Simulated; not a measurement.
# Ti₂O₃ splits light in two

Tistarite (Ti₂O₃) in the trigonal space group R3̄c, with a = 5.149 Å and c = 13.642 Å. The program computed the response with PBEsol+U (U of 4 eV on Ti d), from independent transitions between the bands, on a mesh of 6 × 6 × 6 k-points with the bands interpolated in between.

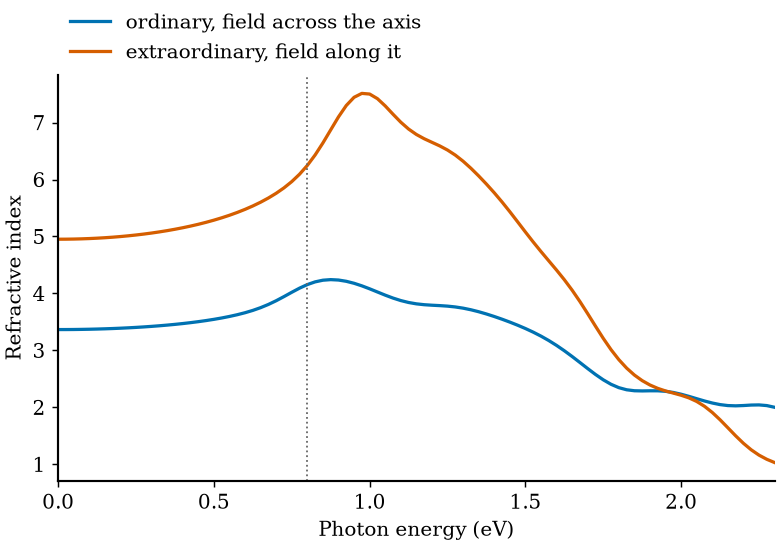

In this calculation the crystal is optically positive below the gap: light polarised along the optic axis sees the higher index, and the difference far below the gap is 1.586. At 0.7 eV, just below the smallest vertical gap of 0.80 eV, it is 1.887. The dotted line marks that gap. The run leaves out local fields, which act differently on the two directions, so the difference may come out otherwise with them.

The smallest gap of all, 0.59 eV, is indirect; the weak absorption that sets in there needs phonons and is missing here. The gap depends on the value chosen for U.

Run time: 2.3 min on 4 threads of Arm Neoverse V1, shared host (SCF, optical response and bands, PBEsol+U, Ti2O3, 10 atoms, k-mesh 5×5×5, cutoff 420 eV, dense mesh 6×6×6).
